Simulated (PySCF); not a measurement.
**SiO (SMILES O=[Si]) at HF/STO-3G**

Aim: the vertical ionisation energy of SiO at HF/STO-3G, from 2 runs. 

The calculation is run with PySCF 2.14.0.

5 further runs of the same task are left out: 5 set aside as unsound or not needed.

**What is known from experiment.**

The adiabatic ionisation energy of gaseous SiO is estimated as $11.59 \pm 0.01$ eV from 1+1 REMPI of a laser-ablated plume in a Paul trap, allowing for a lowering of the threshold by the trap field of at most about 17 meV [1]. An earlier photoelectron value, quoted in the same work, is $11.61 \pm 0.01$ eV [1]. The two agree within their uncertainties, though the photoelectron value is reported to disagree with an earlier fit to a Rydberg series [1].

The $A\,^1\Pi \leftarrow X\,^1\Sigma^+$ absorption of SiO in solid neon is a vibrational progression that starts at about 235 nm at 6 K [2] and extends to shorter wavelengths. A very weak progression from laser-vaporised $\mathrm{Mg_2SiO_4}$, also in neon, originates at 234 nm at 6.3 K [3]. In the gas, REMPI places the (5,0) band at 213.977 nm and the (6,0) band at 210.47 nm [1]. These are origins and single vibronic bands, not vertical excitation energies.

The Si–O stretching fundamental in solid neon lies at 1228 $\mathrm{cm^{-1}}$ at 6.3 K [3]; a second study, at 6.5 K, finds 1228.5 $\mathrm{cm^{-1}}$ in one experiment and 1228.0 $\mathrm{cm^{-1}}$ in the others [4]. Anharmonicity puts the harmonic wavenumber of the free molecule roughly 12 $\mathrm{cm^{-1}}$ above its fundamental.

Sources

[1] "IP determination and 1+1 REMPI spectrum of SiO at 210-220 nm with implications for SiO$^{+}$ ion trap loading" (2017, arXiv:1710.08905)
[2] "Formation of silicon oxide grains at low temperature" (2013, arXiv:1312.5517)
[3] "Cold condensation of dust in the ISM" (2015, arXiv:1502.00388)
[4] "Separate silicate and carbonaceous solids formed from mixed atomic and molecular species diffusing in neon ice" (2020, arXiv:2002.10728)

The runs below aren't set against these values.

**1. The structure to begin with**

SiO has 2 atoms, charge 0, and is taken as a singlet. As SMILES, `O=[Si]`. Geometry: relaxed at PBE0-D4/def2-TZVP.

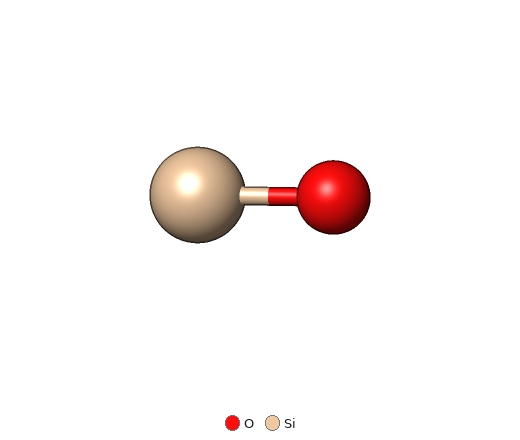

The structure, seen from a chosen angle (oxygen red, silicon light orange).

**2. The energy at HF/STO-3G**

job.py

```python
from pyscf import gto, scf

mol = gto.Mole()
mol.atom = '''
O     -0.640700     0.231500    -0.324000
Si     0.640700    -0.231500     0.324000
'''
mol.max_memory = 1860
mol.charge = 0
mol.verbose = 3
mol.basis = 'sto-3g'
mol.build()

calc0 = scf.RHF(mol)
calc0.conv_tol = 1e-10
calc0.kernel()
if not calc0.converged:
    calc0 = calc0.newton().run(calc0.mo_coeff, calc0.mo_occ)

etot = calc0.e_tot
print('E(%s) = %.9f' % ('HF', etot))
```

Run with:

```bash
$ OMP_NUM_THREADS=1 python job.py
```

The log of the run:

```text
converged SCF energy = -359.398458184056
E(HF) = -359.398458184
```

Run time: 0.6 s. Hardware: 1 thread of Arm Neoverse V1, shared host; peak memory 0.1 GiB.

**3. The doublet cation**

calc.py

```python
from pyscf import gto, scf

molecule = gto.Mole()
molecule.atom = '''
O       -0.640700       0.231500      -0.324000
Si       0.640700      -0.231500       0.324000
'''
molecule.charge = 1
molecule.spin = 1
molecule.basis = 'sto-3g'
molecule.verbose = 3
molecule.max_memory = 1860
molecule.build()

myscf = scf.UHF(molecule)
myscf.conv_tol = 1e-10
myscf.kernel()
if not myscf.converged:
    myscf = myscf.newton().run(myscf.mo_coeff, myscf.mo_occ)

etot = myscf.e_tot
print('Final energy', etot)
```

Run with:

```bash
$ OMP_NUM_THREADS=1 python calc.py
```

The log of the run:

```text
converged SCF energy = -359.162559160775  <S^2> = 0.79073625  2S+1 = 2.0403296
Final energy -359.1625591607754
```

Run time: 0.7 s. Hardware: 1 thread of Arm Neoverse V1, shared host; peak memory 0.099 GiB.

**4. What came out**

Level: HF/STO-3G.

| quantity | value |
| --- | --- |
| singlet SiO: total energy | -359.39846 Eh |
| singlet SiO: dipole moment | 1.90 D |
| singlet SiO: HOMO energy | -7.67 eV |
| singlet SiO: LUMO energy | 7.97 eV |
| singlet SiO: HOMO–LUMO gap | 15.65 eV |
| doublet cation: total energy | -359.16256 Eh |
| doublet cation: HOMO energy (highest over α and β) | -19.26 eV |
| doublet cation: LUMO energy (lowest over α and β) | -4.76 eV |
| doublet cation: ⟨S²⟩ | 0.791 |
| vertical ionisation energy (to the doublet cation) | 6.419 eV |

In words: The vertical ionisation energy comes to 6.42 eV (619 kJ/mol). −ε(HOMO) before ionisation, 7.67 eV, is 1.25 eV above this ionisation energy. In a minimal basis such a difference can be off by several eV, whatever the method.
